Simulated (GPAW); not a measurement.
# Core-hole calculation of the K K edge in KF (Pm-3m)

What does one-electron theory with a core hole give for the K K edge of KF (Pm-3m)?

Main program and level: GPAW 26.7.0; X-ray absorption from dipole matrix elements to empty bands, plane-wave PAW LDA.

### 1. Starting point

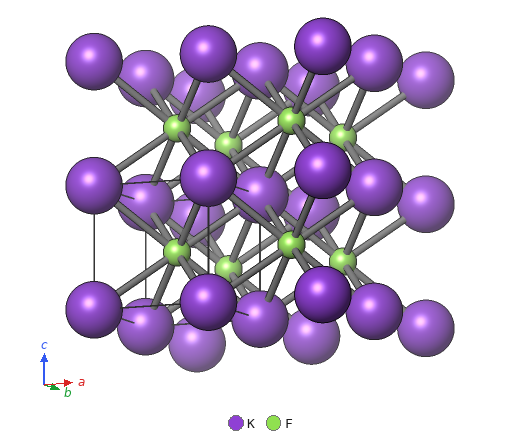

The cell as given, from a free direction (potassium purple, fluorine green). 2×2×2 cells are drawn. Some periodic images of atoms are drawn too.

Coordinates:

```
K F
1.0
     3.25895    0.00000    0.00000
     0.00000    3.25895    0.00000
     0.00000    0.00000    3.25895
K F
1 1
Direct
  0.00000 0.00000 0.00000
  0.50000 0.50000 0.50000
```

### 2. Ground state of the crystal

The ground state comes first: it tells whether the system has a gap, which decides how the excited electron is treated.

Contents of scf.py:

```python
import numpy as np
from ase import Atoms
from ase.parallel import parprint, paropen
from gpaw import GPAW, PW, FermiDirac, Mixer, MixerDif, setup_paths
from gpaw.test import gen
setup_paths.insert(0, '.')
gen('K', name='nch1s', xcname='LDA', corehole=(1, 0, 0), write_xml=True)
from gpaw.mpi import world
world.barrier()

atoms = Atoms('KF',
    cell=[[3.258955, 0, 0],
     [0, 3.258955, 0],
     [0, 0, 3.258955]],
    scaled_positions=[[0, 0, 0],
     [0.5, 0.5, 0.5]],
    pbc=True)
atoms.calc = calc = GPAW(legacy_gpaw=True, mode=PW(500), xc='LDA', setups={0: 'nch1s'},
    kpts={'size': (8, 8, 8), 'gamma': True}, occupations=FermiDirac(0.05),
    charge=0, mixer=Mixer(0.1, 5, 50), maxiter=150,
    convergence={'density': 0.0001}, txt='scf.txt')
energy = atoms.get_potential_energy() + calc.get_reference_energy()
ef = calc.get_fermi_level()
out = dict(energy=energy, fermi=ef, forces=atoms.get_forces().tolist())
parprint(f'all-electron energy {energy:.4f} eV, Fermi level {ef:.4f} eV')
ev = np.array([[calc.get_eigenvalues(k, s) for k in range(len(calc.get_ibz_k_points()))] for s in range(calc.get_number_of_spins())])
out['homo'], out['lumo'], out['counts'] = ev[ev < ef].max(), ev[ev > ef].min(), sorted(set((ev < ef).sum((0, 2)).tolist()))
out['filled'] = (ev[:, 0] < ef).sum(1).tolist()
import json
with paropen('out.json', 'w') as f:
    json.dump(out, f)
```

The run is started by

```bash
OMP_NUM_THREADS=1 mpirun -n 4 gpaw python scf.py
```

Numbers of over 12 decimals in the logs are rounded to 6 here.

The program printed:

```text
Input parameters:
  convergence: {density: 0.0001}
  kpts: {gamma: True,
         size: (8, 8, 8)}
  maxiter: 150
  mixer: {backend: pulay,
          beta: 0.1,
          method: separate,
          nmaxold: 5,
          weight: 50}
  mode: {ecut: 500.0,
         name: pw}
  occupations: {fixmagmom: False,
                name: fermi-dirac,
                width: 0.05}
  setups: {0: nch1s}

Initialize ...

[... PAW data sets ...]

Reference energy: -19039.628778  # eV

Spin-paired calculation

[... convergence settings ...]
Symmetries present (total): 48
  [... symmetry matrices ...]

512 k-points: 8 x 8 x 8 Monkhorst-Pack grid + [1/16,1/16,1/16]
35 k-points in the irreducible part of the Brillouin zone
       k-points in crystal coordinates                weights
   0:     0.00000000    0.00000000    0.00000000          1/512
   1:     0.12500000    0.00000000    0.00000000          6/512
   2:     0.12500000    0.12500000    0.00000000         12/512
   3:     0.12500000    0.12500000    0.12500000          8/512
   4:     0.25000000    0.00000000    0.00000000          6/512
   5:     0.25000000    0.12500000    0.00000000         24/512
   6:     0.25000000    0.12500000    0.12500000         24/512
   7:     0.25000000    0.25000000    0.00000000         12/512
   8:     0.25000000    0.25000000    0.12500000         24/512
   9:     0.25000000    0.25000000    0.25000000          8/512
          ...
  34:     0.50000000    0.50000000    0.50000000          1/512

Wave functions: Plane wave expansion
  Cutoff energy: 500.000 eV
  Number of coefficients (min, max): 868, 912
  Pulay-stress correction: 0.000000 eV/Ang^3 (de/decut=0.000000)
  Using FFTW library
  Wavefunction extrapolation:
    Improved wavefunction reuse through dual PAW basis

Occupation numbers: Fermi-Dirac:
  width: 0.0500  # eV

Eigensolver
   Davidson(niter=2)

Densities:
  Coarse grid: 18*18*18 grid
  Fine grid: 36*36*36 grid
  Total Charge: 0.000000

Density mixing:
  Method: separate
  Backend: pulay
  Linear mixing parameter: 0.1
  old densities: 5
  Width of damping distribution: 1.1
  Damping of long wavelength oscillations: 50

[... Hamiltonian set-up ...]
Number of atoms: 2
Number of atomic orbitals: 9
Number of bands in calculation: 9
Number of valence electrons: 16
Bands to converge: occupied

... initialized

Initializing position-dependent things.

Density initialized from atomic densities
Creating initial wave functions:
  9 bands from LCAO basis set

Positions:
   0 K      0.000000    0.000000    0.000000    ( 0.0000,  0.0000,  0.0000)
   1 F      1.629477    1.629477    1.629477    ( 0.0000,  0.0000,  0.0000)

Unit cell:
           periodic     x           y           z      points  spacing
  1. axis:    yes    3.258955    0.000000    0.000000    18     0.1811
  2. axis:    yes    0.000000    3.258955    0.000000    18     0.1811
  3. axis:    yes    0.000000    0.000000    3.258955    18     0.1811

  Lengths:   3.258955   3.258955   3.258955
  Angles:   90.000000  90.000000  90.000000

Effective grid spacing dv^(1/3) = 0.1811

iter:   1    -9.617679
iter:   2    -9.312801   -1.03  -1.30
iter:   3    -8.981471   -0.66  -1.37
iter:   4    -8.934197   -1.38  -1.50
iter:   5    -8.925324   -1.99  -1.68
iter:   6    -8.969878   -1.18  -2.27
iter:   7    -8.926117   -2.39  -1.98
iter:   8    -8.922007   -2.83  -2.28
iter:   9    -8.927146c  -3.21  -2.44
iter:  10    -8.926153c  -5.19  -2.31
iter:  11    -8.934452   -1.38  -2.32
iter:  12    -8.933148   -2.71  -2.27
iter:  13    -8.929714c  -4.11  -2.25
iter:  14    -8.923623   -2.98  -2.30
iter:  15    -8.919128   -2.42  -2.47
iter:  16    -8.920650c  -2.32  -3.05
iter:  17    -8.919300c  -3.87  -2.69
iter:  18    -8.919119c  -3.44  -3.08
iter:  19    -8.919108c  -5.42  -3.69
iter:  20    -8.919106c  -6.15  -3.94
iter:  21    -8.919107c  -6.06  -4.13c
iter:  22    -8.919109c  -5.83  -4.32c
iter:  23    -8.919111c  -4.95  -4.23c
iter:  24    -8.919106c  -5.60  -3.90
iter:  25    -8.919106c  -7.25  -4.96c
iter:  26    -8.919106c  -8.04c -5.11c

Converged after 26 iterations.

Dipole moment: (-0.000000, -0.000000, -0.000000) |e|*Ang

Energy contributions relative to reference atoms: (reference = -19039.628778)

Kinetic:         +1.413979
Potential:       -0.680440
External:        +0.000000
XC:              -9.209971
Entropy (-ST):   -0.000000
Local:           -0.442674
SIC:             +0.000000
--------------------------
Free energy:     -8.919106
Extrapolated:    -8.919106

Showing only first 2 kpts
 Kpt  Band  Eigenvalues  Occupancy
  0     6      0.16796    2.00000
  0     7      0.16796    2.00000
  0     8      6.13951    0.00000

  1     6      0.15297    2.00000
  1     7      0.15297    2.00000
  1     8      6.56154    0.00000

Fermi level: 2.03816

Gap: 5.914 eV
Transition (v -> c):
  (s=0, k=30, n=7, [0.50, 0.50, 0.00]) -> (s=0, k=0, n=8, [0.00, 0.00, 0.00])
Direct/indirect transitions are different
Direct gap: 5.972 eV
Transition at: (s=0, k=0, n=7, [0.00, 0.00, 0.00])

Forces in eV/Ang:
  0 K    -0.00000   -0.00000    0.00000
  1 F    -0.00000    0.00000    0.00000
Scalar-relativistic atomic LDA calculation for K (Potassium, Z=19)
Core hole in 1s state (1s occupation: 2.0)
600 radial gridpoints.
|------------------------------------------------|
|------------------------------------------------|
[... the atom generator's iteration count ...]

Energy contributions:
-------------------------
Kinetic:     +603.629459
XC:           -31.781403
Potential:  -1172.356607
-------------------------
Total:       -600.508551

state      eigenvalue         ekin         rmax
-----------------------------------------------
1s^2.0 :  -129.023652   173.465960        0.053
2s^2.0 :   -12.943555    28.374506        0.319
2p^6.0 :   -10.290743    27.445434        0.263
3s^2.0 :    -1.292727     5.171372        1.076
3p^6.0 :    -0.692304     4.089400        1.153
4s^1.0 :    -0.089213     0.396780        4.027
-----------------------------------------------
(units: Bohr and Hartree)

Generating PAW setup
Kinetic energy of the core from tauc = 570.654399
Cutoffs:
rc(s)=2.120
rc(p)=2.090
rc(d)=1.770
rc(vbar)=2.070
rc(comp)=2.090
rc(nct)=2.120

Kinetic energy of the core states: 568.353535
Charge: 0.0
Core electrons: 10.0
Valence electrons: 9.0
Pseudo-core charge: 0.000523
Shape function alpha=2.289
Pseudo-electron charge 7.262086
state    eigenvalue         norm
--------------------------------
3s(2) :    -1.292727     0.968078
4s(1) :    -0.089213     0.996153
3p(6) :    -0.692304     0.721542
*p    :     0.307696
*d    :     0.000000
--------------------------------

Diagonalizing with gridspacing h=0.050

state   all-electron     PAW
-------------------------------
3s:      -1.292727    -1.293301
3p:      -0.692304    -0.693571
*d:                    0.006385
*f:                    0.053587
-------------------------------
all-electron energy -19048.5479 eV, Fermi level 2.0382 eV
```

Wall time 4.5 s (4 MPI ranks of Arm Neoverse V2, shared host); peak memory 0.16 GiB; 18 s of CPU time.

The mesh shows a gap of 5.91 eV, so the hole is first treated in a charged cell, without the excited electron.

### 3. Spectrum without a core hole, K atom 1

This cheap baseline ignores the attraction of the hole: it shows the absorber's empty states as they are in the ground state. The data set with a hole of occupation 0 only carries the core orbital.

The absorber has 8 F at 2.82 Å (cubic, site symmetry m-3m).

Contents of xas.py:

```python
import numpy as np
from ase import Atoms
from ase.parallel import parprint, paropen
from gpaw import GPAW, PW, FermiDirac, Mixer, MixerDif, setup_paths
from gpaw.test import gen
setup_paths.insert(0, '.')
gen('K', name='nch1s', xcname='LDA', corehole=(1, 0, 0), write_xml=True)
from gpaw.mpi import world
world.barrier()

atoms = Atoms('KF',
    cell=[[3.258955, 0, 0],
     [0, 3.258955, 0],
     [0, 0, 3.258955]],
    scaled_positions=[[0, 0, 0],
     [0.5, 0.5, 0.5]],
    pbc=True)
atoms.calc = calc = GPAW(legacy_gpaw=True, mode=PW(500), xc='LDA', setups={0: 'nch1s'},
    kpts={'size': (8, 8, 8), 'gamma': True}, occupations=FermiDirac(0.02),
    charge=0, mixer=Mixer(0.1, 5, 50), maxiter=150,
    convergence={'density': 0.0001}, txt='scf.txt')
energy = atoms.get_potential_energy() + calc.get_reference_energy()
ef = calc.get_fermi_level()
out = dict(energy=energy, fermi=ef, forces=atoms.get_forces().tolist())
parprint(f'all-electron energy {energy:.4f} eV, Fermi level {ef:.4f} eV')
ev = np.array([[calc.get_eigenvalues(k, s) for k in range(len(calc.get_ibz_k_points()))] for s in range(calc.get_number_of_spins())])
out['homo'], out['lumo'], out['counts'] = ev[ev < ef].max(), ev[ev > ef].min(), sorted(set((ev < ef).sum((0, 2)).tolist()))
out['filled'] = (ev[:, 0] < ef).sum(1).tolist()

from ase.units import Ha
from gpaw.xas import dipole_matrix_elements
nb = int(calc.get_number_of_electrons() / 2) + 24
top = nb
nscf = calc.fixed_density(kpts={'size': (7, 7, 7), 'gamma': True},
    convergence={'eigenstates': 1.0}, txt='nscf.txt')
nscf.diagonalize_full_hamiltonian(nbands=nb)
cell = atoms.cell.array
ops = [cell.T @ U.T @ np.linalg.inv(cell.T) for U in nscf.wfs.kd.symmetry.op_scc]
filled = [8]  # bands filled in the ground state, by spin
E = np.arange(-25, 34, 0.1)
fwhm = np.interp(E, [4, 25], [0.9, 3.5])
Y, X, zero, highest = 0, 0, 1e9, 1e9
for spin in range(nscf.get_number_of_spins()):
    wfs = nscf.wfs
    A = dipole_matrix_elements(wfs.setups[0])
    eps = np.zeros((wfs.kd.nibzkpts, nb))
    d = np.zeros((3, A.shape[1], wfs.kd.nibzkpts, nb), complex)
    for kpt in wfs.kpt_u:
        if kpt.s == spin and 0 in kpt.P_ani:
            eps[kpt.k] = kpt.eps_n * Ha
            d[:, :, kpt.k] = (kpt.weight * wfs.nspins / 2) ** 0.5 * np.inner(A, kpt.P_ani[0])
    world.sum(eps)
    world.sum(d)
    T = np.einsum('amkn,bmkn->abkn', d, d.conj()).real
    T = sum(np.einsum('ai,ijkn,bj->abkn', R, T, R) for R in ops) / len(ops)
    empty = np.ones_like(eps, bool) & (np.arange(nb) >= filled[spin])
    zero, highest = min(zero, eps[empty].min()), min(highest, eps[:, top - 1].min())
    lines = [(eps, T, empty)] if spin == 0 else lines + [(eps, T, empty)]
for eps, T, empty in lines:
    f = np.einsum('aakn->akn', T).reshape(3, -1)
    x = eps.ravel() - zero
    w = np.interp(x, E, fwhm) / 2.35482
    g = np.exp(-0.5 * ((E[:, None] - x) / w) ** 2) / (w * (2 * np.pi) ** 0.5)
    Y = Y + (f * empty.ravel()) @ g.T
    X = X + (f * ~empty.ravel()) @ g.T
out.update(E=E.round(2).tolist(), xas=Y.tolist(), xes=X.tolist(), zero=zero, valid=highest - zero, nk=len(eps), nb=nb)
for i in range(0, len(E), 10):
    parprint(f'{E[i]:7.2f}', *(f'{v:10.3e}' for v in Y[:, i]))
import json
with paropen('out.json', 'w') as f:
    json.dump(out, f)
```

The run is started by

```bash
OMP_NUM_THREADS=1 mpirun -n 4 gpaw python xas.py
```

The program printed:

```text
Input parameters:
  convergence: {density: 0.0001}
  kpts: {gamma: True,
         size: (8, 8, 8)}
  maxiter: 150
  mixer: {backend: pulay,
          beta: 0.1,
          method: separate,
          nmaxold: 5,
          weight: 50}
  mode: {ecut: 500.0,
         name: pw}
  occupations: {fixmagmom: False,
                name: fermi-dirac,
                width: 0.02}
  setups: {0: nch1s}

Initialize ...

[...]
*p    :     0.307696
*d    :     0.000000
--------------------------------

Diagonalizing with gridspacing h=0.050

state   all-electron     PAW
-------------------------------
3s:      -1.292727    -1.293301
3p:      -0.692304    -0.693571
*d:                    0.006385
*f:                    0.053587
-------------------------------
all-electron energy -19048.5479 eV, Fermi level 2.0382 eV
[...]
32.00  1.116e-06  1.116e-06  1.116e-06
  33.00  1.165e-06  1.165e-06  1.165e-06
[key lines of the parts left out:]
Converged after 26 iterations.
Dipole moment: (-0.000000, -0.000000, -0.000000) |e|*Ang
Free energy:     -8.919106
Fermi level: 2.03816
```

Elapsed: 12 s, on 4 MPI ranks; peak memory 0.25 GiB.

The K K spectrum, K atom 1, no core hole (energy from the lowest empty level; intensity scaled to a mean of 1 over the first 20 eV):

| E (eV) | intensity |
| --- | --- |
| -2.0 | 0.00 |
| -0.5 | 0.00 |
| 1.0 | 0.07 |
| 2.5 | 0.50 |
| 4.0 | 1.29 |
| 5.5 | 1.20 |
| 7.0 | 2.04 |
| 8.5 | 0.74 |
| 10.0 | 0.68 |
| 11.5 | 0.98 |
| 13.0 | 1.44 |
| 14.5 | 1.49 |
| 16.0 | 1.24 |
| 17.5 | 0.95 |
| 19.0 | 0.68 |
| 20.5 | 0.65 |
| 22.0 | 0.56 |
| 23.5 | 0.58 |
| 25.0 | 0.80 |
| 26.5 | 0.99 |
| 28.0 | 1.02 |
| 29.5 | 0.95 |
| 31.0 | 0.93 |

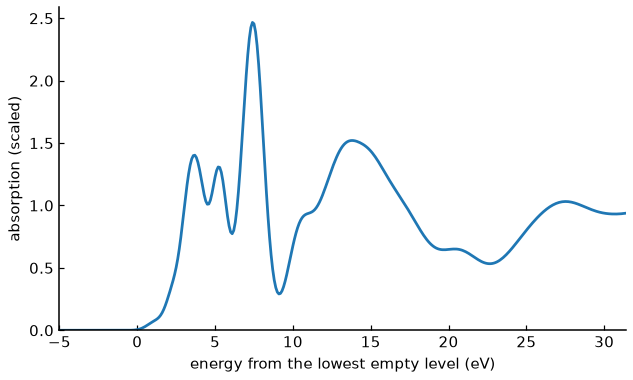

The K K edge, K atom 1, no core hole: main maxima at 3.7, 7.4 and 13.8 eV.

Main maxima below 30 eV (height): 3.7 eV (1.40), 5.2 eV (1.31), 7.4 eV (2.47), 13.8 eV (1.52) and 27.5 eV (1.03). A K edge sees empty p states on the absorber.

The same matrix elements for filled bands give the K K emission of K atom 1 (ground-state approximation; energy from the lowest empty level, largest value 1):

| E (eV) | emission |
| --- | --- |
| -24.0 | 0.00 |
| -22.5 | 0.00 |
| -21.0 | 0.00 |
| -19.5 | 0.00 |
| -18.0 | 0.00 |
| -16.5 | 0.63 |
| -15.0 | 0.13 |
| -13.5 | 0.00 |
| -12.0 | 0.00 |
| -10.5 | 0.00 |
| -9.0 | 0.00 |
| -7.5 | 0.00 |
| -6.0 | 0.01 |
| -4.5 | 0.00 |
| -3.0 | 0.00 |
| -1.5 | 0.00 |
| 0.0 | 0.00 |
| 1.5 | 0.00 |
| 3.0 | 0.00 |

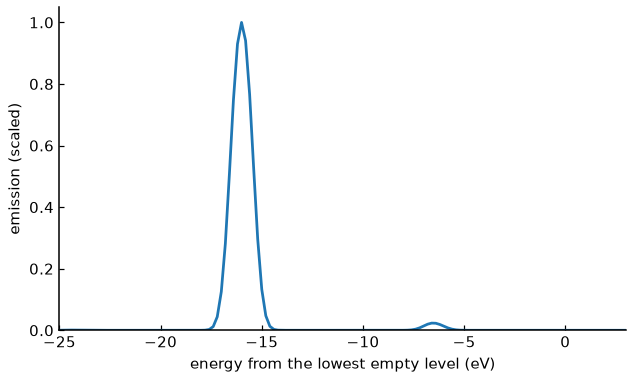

X-ray emission from the filled bands.

Emission maxima: -16.0 eV (1.00).

### 4. Supercell without a hole, the energy reference

The photon energy needs a difference of total energies, so the cell and mesh of the coming hole run are first run without a hole.

Edit scf.py of step 2 so:

```diff
@@ -10,11 +10,25 @@
 
-atoms = Atoms('KF',
-    cell=[[3.258955, 0, 0],
-     [0, 3.258955, 0],
-     [0, 0, 3.258955]],
+atoms = Atoms('K8F8',
+    cell=[[6.51791, 0, 0],
+     [0, 6.51791, 0],
+     [0, 0, 6.51791]],
     scaled_positions=[[0, 0, 0],
-     [0.5, 0.5, 0.5]],
+     [0, 0, 0.5],
+     [0, 0.5, 0],
+     [0.5, 0, 0],
+     [0, 0.5, 0.5],
+     [0.5, 0, 0.5],
+     [0.5, 0.5, 0],
+     [0.5, 0.5, 0.5],
+     [0.25, 0.25, 0.25],
+     [0.25, 0.25, 0.75],
+     [0.25, 0.75, 0.25],
+     [0.75, 0.25, 0.25],
+     [0.25, 0.75, 0.75],
+     [0.75, 0.25, 0.75],
+     [0.75, 0.75, 0.25],
+     [0.75, 0.75, 0.75]],
     pbc=True)
 atoms.calc = calc = GPAW(legacy_gpaw=True, mode=PW(500), xc='LDA', setups={0: 'nch1s'},
-    kpts={'size': (8, 8, 8), 'gamma': True}, occupations=FermiDirac(0.05),
+    kpts={'size': (3, 3, 3), 'gamma': True}, occupations=FermiDirac(0.02),
     charge=0, mixer=Mixer(0.1, 5, 50), maxiter=150,
```

The run is started by

```bash
OMP_NUM_THREADS=1 mpirun -n 4 gpaw python scf.py
```

The program printed:

```text
Input parameters:
  convergence: {density: 0.0001}
  kpts: {gamma: True,
         size: (3, 3, 3)}
  maxiter: 150
  mixer: {backend: pulay,
          beta: 0.1,
          method: separate,
          nmaxold: 5,
          weight: 50}
  mode: {ecut: 500.0,
         name: pw}
  occupations: {fixmagmom: False,
                name: fermi-dirac,
                width: 0.02}
  setups: {0: nch1s}

Initialize ...

[...]
3s(2) :    -1.292727     0.968078
4s(1) :    -0.089213     0.996153
3p(6) :    -0.692304     0.721542
*p    :     0.307696
*d    :     0.000000
--------------------------------

Diagonalizing with gridspacing h=0.050

state   all-electron     PAW
-------------------------------
3s:      -1.292727    -1.293301
3p:      -0.692304    -0.693571
*d:                    0.006385
*f:                    0.053587
-------------------------------
all-electron energy -152388.3909 eV, Fermi level 2.0385 eV
[key lines of the parts left out:]
Converged after 20 iterations.
Dipole moment: (-0.000000, -0.000000, -0.000000) |e|*Ang
Free energy:    -71.360677
Fermi level: 2.03848
```

Elapsed: 20 s, on 4 MPI ranks; peak memory 0.3 GiB; 78 s of CPU time.

Reference energy: -152388.391 eV with the cores included.

(Part 1 of 2 ends here.)

[Banner, clock and machine lines of the logs are left out without a mark of their own.]

[Logs are printed without paths, hosts, clocks, repeated set-up lines and the standing remarks that a program may print on its own settings, such as how far it seeks lower states.]

[Hosts, paths, dates, database ids (printed as entryN), source tags and the programs' standing remarks are cut or masked in the printed files.]

[Lists of maxima count a maximum above −3 eV only where it reaches 4 % of the highest in the window and stands out from its surroundings by 2 % of it (1.5 % where it reaches 55 %); shoulders and weaker maxima are passed over, and of the rest the first, up to two pre-edge ones and the few strongest are named.]
